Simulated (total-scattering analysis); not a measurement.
# Bhatia–Thornton structure factors of liquid Fe₄₇Co₅₃

The sample is liquid Fe₄₇Co₅₃ at 2070 K, 300 atoms in a periodic box. The method: classical molecular dynamics, 2NN MEAM potential (Wang, Kwon, Kim and Lee, npj Comput. Mater. 9, 60 (2023)). The density is 7.31 g/cm³. All curves are averages over 8.0 ps. How it was made: 300 atoms placed at random at 7.41 g/cm³, melted at 2440 K for 8 ps, cooled at 200 K/ps. Whether it lies above its melting point isn't tested.

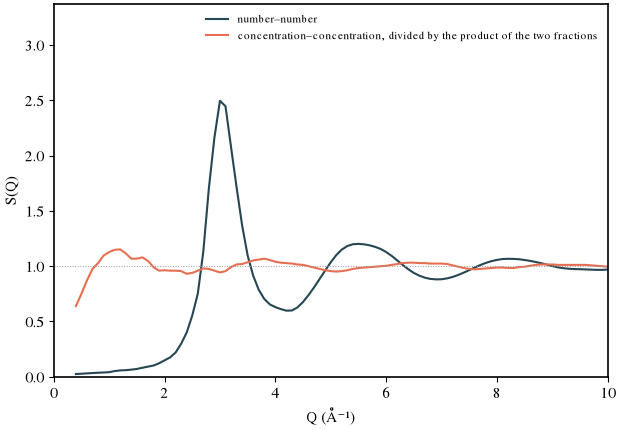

The number–number function only asks where atoms sit, not which kind they are. It is highest at 3.04 Å⁻¹. The concentration function asks how Fe and Co are spread over those places. It would be 1 at every Q in a random mix; here it lies between 0.64 and 1.15. Counted within 3.4 Å, 52 % of the neighbours of Fe are Co, which makes up 53 % of all atoms, and 49 % of those of Co are Fe (47 % of all atoms): there is hardly any preference.

The run (LAMMPS, dynamics of 12503 steps in all, Fe71Co79, 300 atoms) took 54 s on 1 thread of Arm Neoverse V2, shared host.
